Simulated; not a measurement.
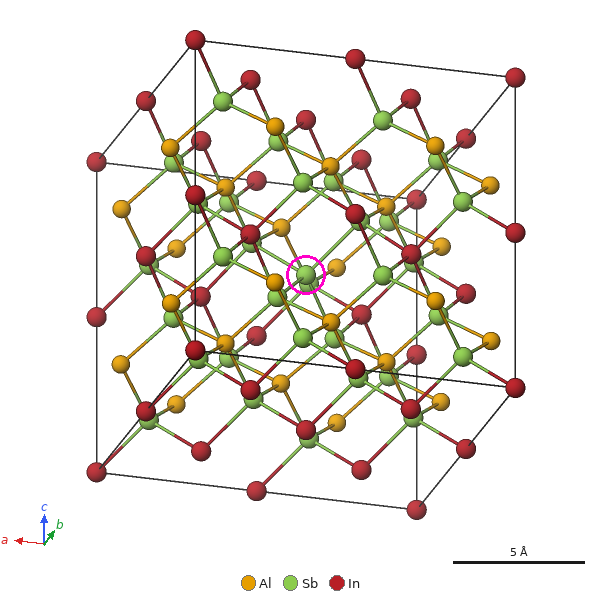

The image is a ball-and-stick drawing of a crystal, viewed from a general direction. The supercell is outlined; an atom on or near a face, edge or corner is repeated at each equivalent position. The host is AlInSb₂, in a cell of 64 sites, and the cell carries a charge of +2. A ring marks the defect's site.

Q: Name the defect and give its surroundings.

A: Antimony on an indium site (an antisite). It is bonded to four Sb in a tetrahedral arrangement at about 2.9 Å.

The atoms were relaxed in the host's cell with DFT PBE, scalar-relativistic, plane waves, PAW.

Time and hardware: the PBE relaxation behind this needed 2.8 min (wall time) on 4 threads of Intel Xeon at 2.5 GHz (Skylake/Cascade Lake). Shared machine; development build.
